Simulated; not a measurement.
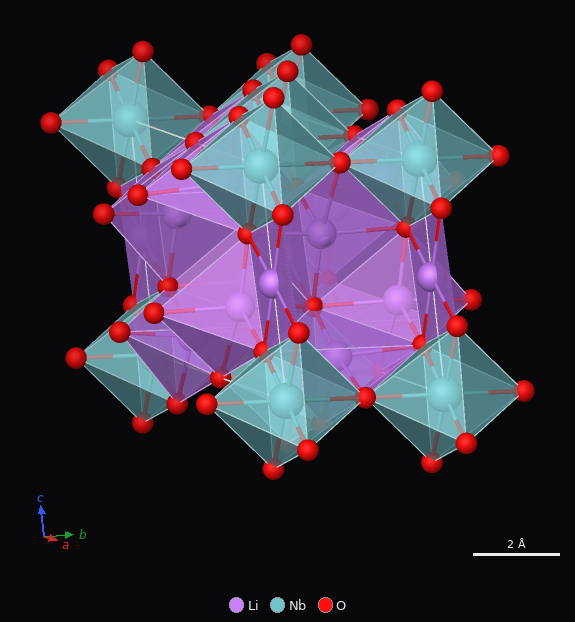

*The input geometry (polyhedral view of the cell 2 times as large as that of the calculation, set on its symmetry axes, seen slightly off an axis; polyhedra are completed across the faces of the cell).*

## Run report: Li$_{5}$NbO$_{5}$, single-point calculation

- system: Li$_{5}$NbO$_{5}$ (11 atoms in the cell)
- method: DFT LDA, scalar-relativistic, plane waves, PAW, PAW set soft_1, no spin polarisation

The structure derives from a Materials Project entry. Figures and captions count atoms from 1; the log counts them from 0 in places.

Input:
```yaml
crystal:
  lattice:
    - [4.6686210167, -1.9522425141, 0.0017047486]
    - [4.6686210167, 1.9522425141, 0.0017047486]
    - [-1.8019961511, 0.0, 5.3078795605]
  atoms:
    - { symbol: Li, position: [0.7109411516, 0.7109411516, 0.3440026628] }
    - { symbol: Li, position: [0.6906897028, 0.6906897028, 0.8611561737] }
    - { symbol: Li, position: [0.0, 0.0, 0.5] }
    - { symbol: Li, position: [0.3093102972, 0.3093102972, 0.1388438263] }
    - { symbol: Li, position: [0.2890588484, 0.2890588484, 0.6559973372] }
    - { symbol: Nb, position: [0.0, 0.0, 0.0] }
    - { symbol: O, position: [0.8685316748, 0.8685316748, 0.183106859] }
    - { symbol: O, position: [0.8410908504, 0.8410908504, 0.6794328431] }
    - { symbol: O, position: [0.5, 0.5, 0.0] }
    - { symbol: O, position: [0.1589091496, 0.1589091496, 0.3205671569] }
    - { symbol: O, position: [0.1314683252, 0.1314683252, 0.816893141] }
basis:
  ecutwfc: 520.0
kpoints:
  mp_grid: { grid: [6, 6, 4] }
hamiltonian:
  xc: lda
  pseudopotentials: { kind: paw, paw: { folder: soft_1 } }
scf:
  occupations: { method: gaussian, width: 0.05 }
output:
  forces: true
  stress: true
  eigenvalues: true
  write_density: true
  write_potential: true
  elf: true
  volumetric_format: npy
```

Launched with:
```bash
dft run input.yaml --threads 4 --pin off --max-ram 8192MiB --backend cpu --events-out ev --progress --plain --runs-dir out
```

The program's output:
```
Warning: [file] the record states the generating functional pbe (its physics header spells it `PBE`), which answers neither for hamiltonian.xc's functional nor for the lda family's — results may be inconsistent (PPs are generated against a specific XC)
Warning: [file] the record states the generating functional pbe (its physics header spells it `PBE`), which answers neither for hamiltonian.xc's functional nor for the lda family's — results may be inconsistent (PPs are generated against a specific XC)
Warning: [file] the record states the generating functional pbe (its physics header spells it `PBE`), which answers neither for hamiltonian.xc's functional nor for the lda family's — results may be inconsistent (PPs are generated against a specific XC)
Engine: dft, aarch64-unknown-linux-gnu
Pseudopotentials: kind: paw
Pseudopotential: Li, paw, valence charge 3, recommended cutoff 420 eV (normal), [file]
Pseudopotential: Nb, paw, valence charge 13, recommended cutoff 420 eV (normal), [file]
Pseudopotential: O, paw, valence charge 6, recommended cutoff 420 eV (normal), [file]
Functional definition: SPW92
  exchange = slater_x
  correlation = pw_c
Crystal: 11 atoms, lattice volume = 96.767 Å³
Basis set: ecut = 520 eV, 2599 PW (Γ)
Bands: 40, of which v1, the nominal top of the filled ones, is band 29 counted from 1 (28 counted from 0)
Symmetry: 4 space group operations
Space group: C2/m (ITA 12), of the structure as read, at distance tolerance 4.6e-5 Å
k-points: 47 of 144
Non-local potential: Li, projectors of the file, l = 0: 3, l = 1: 2, l = 2: 1
Non-local potential: Nb, projectors of the file, l = 0: 3, l = 1: 2, l = 2: 2, l = 3: 1
Non-local potential: O, projectors of the file, l = 0: 2, l = 1: 2, l = 2: 1
PAW form: soft (Blöchl's): semilocal exchange-correlation on the pseudo side does not see the compensation charge
PAW frozen core: Nb, regenerated for the run's functional, and the local potential with it (the file was generated under x = pbe(κ = 0.804, μ = 0.2195149727645171), c = pbe(β = 0.06672455060314922))
PAW frozen core: O, regenerated for the run's functional, and the local potential with it (the file was generated under x = pbe(κ = 0.804, μ = 0.2195149727645171), c = pbe(β = 0.06672455060314922))
PAW one-centre angular grid: Li, 110 points (default); XC on 64 Gauss nodes
PAW one-centre angular grid: Nb, 590 points (default); XC on 64 Gauss nodes
PAW one-centre angular grid: O, 110 points (default); XC on 64 Gauss nodes
Initial density: superposition of atomic densities (chi_scale 0.1, normalization cell, long waves kept (reshape's long-wave potential 0.01 eV rms))
Initial wavefunctions: pseudopotential atomic-orbital guess
Functional: x = slater, c = lda
SCF iter   1: F=—  HF=-8241.594943 eV  |F-HF|=—  |Δ(HF+E_count)|=         —  Δρ=7.98e-2  dr2=6.77e0  ethr=3.10e-3  ⟨swp⟩=6.0  Hψ=8085  notcnv=0  defer=13
preconditioner: auto → Resta (q_TF=auto, 2.505 Å⁻¹)  ε∞=3.7  [insulator: Δε(μ)=4.621 eV  Ē_g=14.636 eV  σ=0.050 eV  W_gap=1.00  n_scr=24 (ndim 8)  ℏωp=23.9 eV  f_vac=0.000  D(μ)=0.00/eV (n_scr^D=0)  ε∞_Penn≈3.7]
SCF iter   2: F=—  HF=-8240.468079 eV  |F-HF|=—  |Δ(HF+E_count)|=    1.13e0  Δρ=3.97e-2  dr2=1.88e0  ethr=3.10e-3  ⟨swp⟩=2.2  Hψ=3022  notcnv=0  defer=327
SCF iter   3: F=—  HF=-8239.994999 eV  |F-HF|=—  |Δ(HF+E_count)|=   4.73e-1  Δρ=6.73e-3  dr2=8.27e-2  ethr=3.10e-3  ⟨swp⟩=2.0  Hψ=2429  notcnv=0  defer=327
SCF iter   4: F=—  HF=-8239.982144 eV  |F-HF|=—  |Δ(HF+E_count)|=   1.29e-2  Δρ=2.36e-3  dr2=1.04e-2  ethr=1.43e-4  ⟨swp⟩=2.3  Hψ=2737  notcnv=0  defer=325
SCF iter   5: F=—  HF=-8239.983063 eV  |F-HF|=—  |Δ(HF+E_count)|=   9.19e-4  Δρ=5.15e-4  dr2=3.04e-4  ethr=1.79e-5  ⟨swp⟩=2.0  Hψ=2407  notcnv=0  defer=325
SCF iter   6: F=—  HF=-8239.983144 eV  |F-HF|=—  |Δ(HF+E_count)|=   8.09e-5  Δρ=1.66e-4  dr2=2.45e-5  ethr=5.24e-7  ⟨swp⟩=2.0  Hψ=2380  notcnv=0  defer=325
SCF iter   7: F=—  HF=-8239.983204 eV  |F-HF|=—  |Δ(HF+E_count)|=   5.99e-5  Δρ=3.84e-5  dr2=1.71e-6  ethr=4.22e-8  ⟨swp⟩=2.0  Hψ=2374  notcnv=0  defer=325
SCF iter   8: F=-8239.983204 eV  HF=-8239.983204 eV  |F-HF|=3.36e-8  |Δ(HF+E_count)|=   1.01e-7  Δρ=9.01e-6  dr2=7.66e-8  ethr=1.72e-10  ⟨swp⟩=14.1  Hψ=14532  notcnv=0
SCF 1 converged in 8 iterations: F = -8239.983204 eV  dr2 = 7.66e-8
  greatest PAW one-centre occupation: 1.000 electrons in one spin orbital (limit 2), on the Li atom at site 2 (counted from 0), in its partial waves of l = 0
SCF converged after 8 iterations
Free energy (F): -8239.983204 eV
Harris-Foulkes:  -8239.983204 eV  (|F-HF|=3.36e-8)
Internal energy: -8239.983204 eV  (E = F + TS)
E sigma→0 (E₀):  -8239.983204 eV
Fermi energy:    7.589308 eV
--- Per-component energies (eV) ---
  E_band       = -594.300980
  E_kinetic    = 1321.642957
  E_local      = -3707.569725  (includes V_loc(G=0)·N_el)
  E_nonlocal   = 272.224663
  E_hartree    = 1335.471218
  E_xc         = -571.343128
  E_vxc        = -724.114719  (∫ρ·V_xc dr)
  E_paw        = -3842.088925  (= ΣΔE_a)
  E_vpaw       = -427.429821  (= ΣTr[D̂ρ^β])
  E_aug_tail   = 0.001514  (compensation charges beyond the density's cutoff)
  E_ewald      = -3049.232078
  E_core_change = 0.910301  (= ΣΔE_core)
  E_smearing   = -0.000000  (= −TS)
  E_closure    = 0.000000  (closes the sum)
  Σ components = -8239.983204   (vs F -8239.983204, Δ=0.00e0)
--- Forces (eV/Å), atoms counted from 1 ---
  atom   1  Li     0.02776034     0.00000000     0.02389552
  atom   2  Li    -0.14768828    -0.00000000    -0.13654213
  atom   3  Li     0.00000000     0.00000000     0.00000000
  atom   4  Li     0.14768828     0.00000000     0.13654213
  atom   5  Li    -0.02776034    -0.00000000    -0.02389552
  atom   6  Nb    -0.00000000     0.00000000    -0.00000000
  atom   7  O     -4.30382463     0.00000000     1.01239575
  atom   8  O     -1.09208643    -0.00000000    -0.80839360
  atom   9  O      0.00000000     0.00000000     0.00000000
  atom  10  O      1.09208643     0.00000000     0.80839360
  atom  11  O      4.30382463    -0.00000000    -1.01239575
  max |Σ_I F_I| component: 0.00e0 eV/Å
--- Stress (GPa, compression-positive) ---
       21.773494      -0.000000      -5.045287
       -0.000000       9.171273       0.000000
       -5.045287       0.000000      14.649341
  P = ⅓ Tr σ = 15.1980 GPa (151.980 kbar)
--- Band table (eV; the first three rows and the last of 47) ---
  k-point 0: bands = ["-47.7699", "-36.3077", "-36.2451", "-35.9558", "-35.6006", "-35.5499", "-24.5412", "-24.1704", "-24.1224", "-11.2169", "-10.7750", "-10.0652", "-9.4381", "-9.0223", "1.2365", "2.1219", "2.1660", "2.3165", "2.5329", "3.1438", "3.5188", "3.5981", "3.8744", "4.2236", "4.4123", "5.2608", "5.5514", "5.7791", "5.8420", "9.3027", "10.1747", "10.6101", "11.1001", "13.4590", "14.9326", "15.1008", "15.9896", "16.0158", "16.7179", "17.1591"]
  k-point 1: bands = ["-47.7699", "-36.3071", "-36.2455", "-35.9562", "-35.6014", "-35.5493", "-24.5399", "-24.1696", "-24.1224", "-11.2164", "-10.7845", "-10.0263", "-9.4301", "-9.0852", "1.1745", "2.0737", "2.1569", "2.5391", "2.8315", "3.2220", "3.4962", "3.6541", "4.0916", "4.1954", "4.2864", "5.1533", "5.2360", "5.3409", "5.6733", "9.5878", "10.1598", "10.9505", "11.2118", "13.4525", "14.5350", "15.0728", "16.1460", "16.2687", "16.8878", "17.0322"]
  k-point 2: bands = ["-47.7699", "-36.3065", "-36.2459", "-35.9566", "-35.6022", "-35.5487", "-24.5385", "-24.1688", "-24.1224", "-11.2163", "-10.7991", "-9.9301", "-9.5259", "-9.0952", "1.0879", "1.9863", "2.1817", "2.9104", "3.3931", "3.4026", "3.5447", "3.6493", "3.7616", "4.1018", "4.4213", "4.7044", "4.8972", "5.1102", "5.5696", "9.8442", "10.1577", "11.0992", "11.6115", "13.2848", "14.1222", "15.1845", "16.3311", "16.5620", "16.8558", "16.9809"]
  k-point 46: bands = ["-47.7697", "-36.3080", "-36.2455", "-35.9551", "-35.6042", "-35.5484", "-24.5381", "-24.1692", "-24.1229", "-11.1570", "-10.7458", "-10.1407", "-9.4914", "-9.0071", "1.3649", "2.1457", "2.4269", "2.6655", "2.6796", "2.8827", "3.3883", "3.4233", "3.8530", "4.2795", "4.6865", "4.9720", "5.2092", "5.3401", "5.7400", "9.4213", "9.9083", "10.9648", "12.1020", "13.2621", "13.7189", "15.3255", "16.0673", "16.6827", "16.8331", "17.0783"]
```

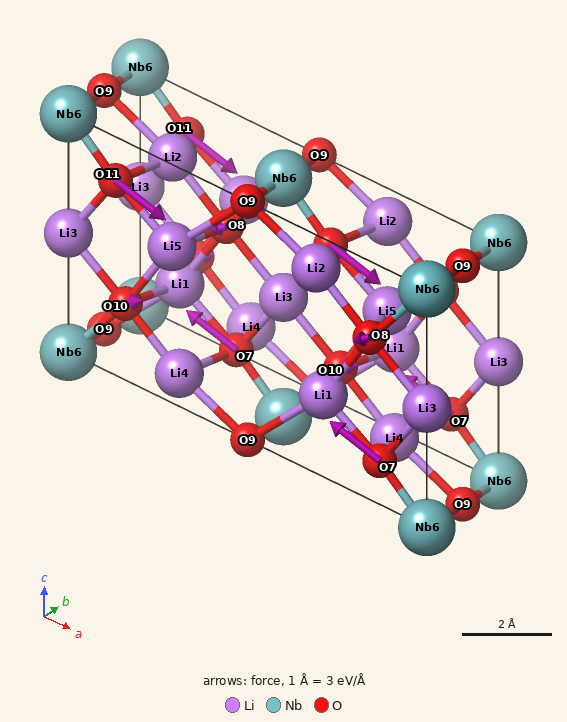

*Forces on the atoms as pink arrows (ball-and-stick view of the cell 2 times as large as that of the calculation, set on its symmetry axes, seen slightly off an axis; atoms are numbered from 1 in the order of the input); the smallest are left out.*

The largest act on O7, O11 (4.42 eV/Å); O8, O10 (1.36 eV/Å). The geometry is not a stationary point of this energy.

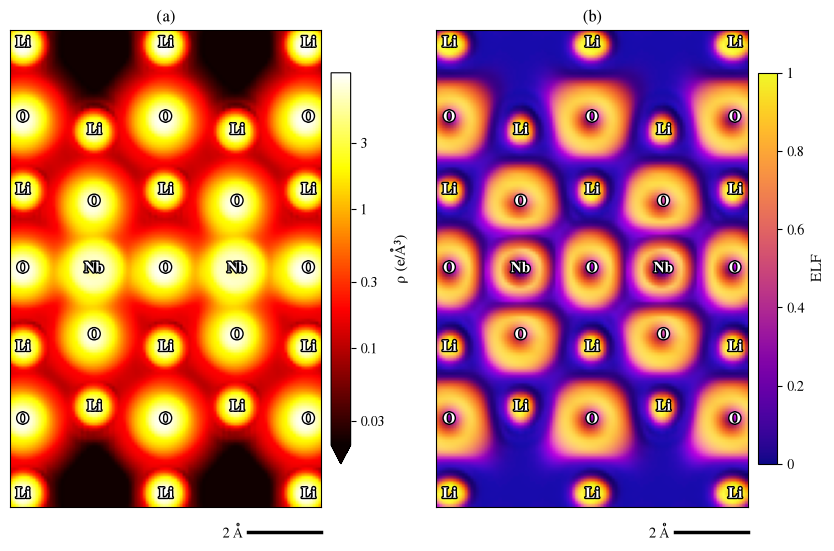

*(a) valence charge density (pseudo); (b) electron localisation function on the (101) plane of the conventional cell.*

Nb–O (1.84 Å): the density is about 1.3 e/Å³ at the midpoint; the ELF peaks at about 0.80 in the valence shell of O, 0.5 Å from its nucleus, and drops to about 0.30 between the two atoms. Nb–O (1.95 Å): ρ is about 0.96 e/Å³ halfway; the ELF peaks at about 0.80 in the valence shell of O, 0.6 Å from its nucleus, and drops to about 0.25 between the two atoms. Li–O (1.96 Å): ρ is about 0.38 e/Å³ halfway; the ELF is about 0.60 at the midpoint. Li–O (2.01 Å): ρ is about 0.33 e/Å³ halfway; the ELF is about 0.55 at the midpoint. Away from the nuclei the density in this plane falls to 0.007 e/Å³ at its lowest. The strong features right at Li and Nb lie inside the PAW spheres (semicore, d or f shells) and say nothing about bonding. In a PAW calculation such maps are meaningful between the atoms, not at the nuclei.

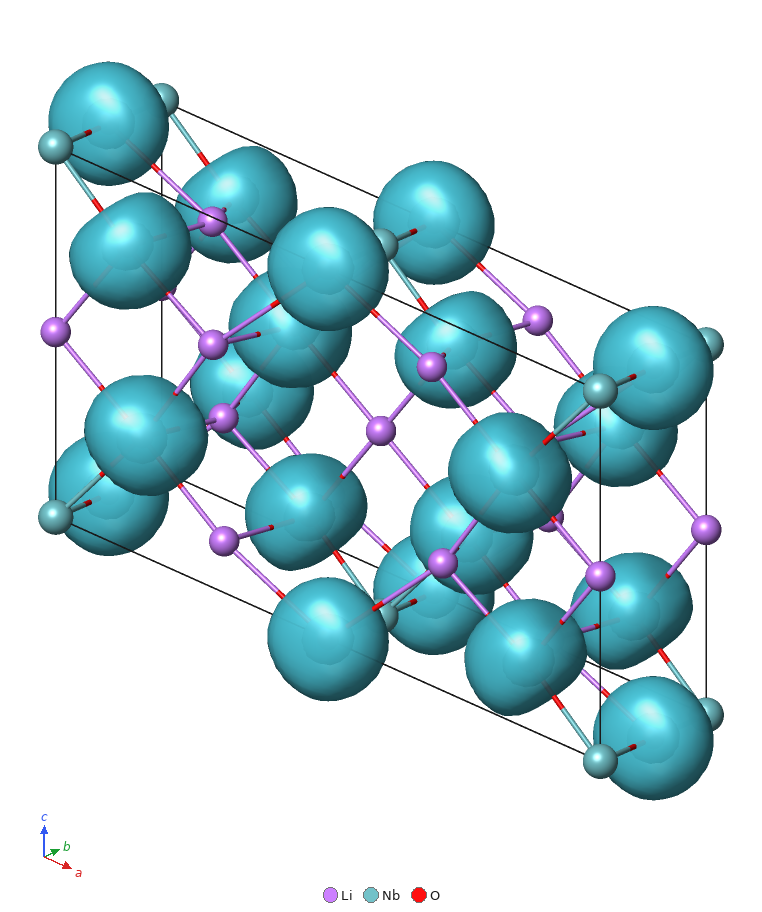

*Isosurface of the ELF at 0.7 (cyan), seen slightly off an axis. Only the valence region is drawn (cores and ρ < 0.01 e/Å³ removed). Sticks mark near contacts. The outline is the cell set on symmetry axes.*

Values along the shortest contacts: Li–O (1.81 Å): the ELF is about 0.60 at the midpoint. Nb–O (1.84 Å): the ELF peaks at about 0.80 in the valence shell of O, 0.5 Å from its nucleus, and drops to about 0.30 between the two atoms.

Results in brief:

| quantity | value |
| --- | --- |
| outcome | converged |
| space group (tolerance 0.01 Å) | C2/m (12) |
| electrons treated | 58 |
| free energy | −8239.9832 eV |
| Fermi energy | 7.589 eV |
| gap on the k-point mesh | 3.43 eV |
| pressure | 15.20 GPa |
| largest force (length of the vector) | 4.421 eV/Å |
| hardware | 4 threads of Arm Neoverse N1, 98 GiB of memory available, shared host |
| wall time | 9.3 s (CPU time 35 s) |
| peak memory | 0.56 GiB |

Notes:

Warnings of the run: the PAW datasets were made with another functional.
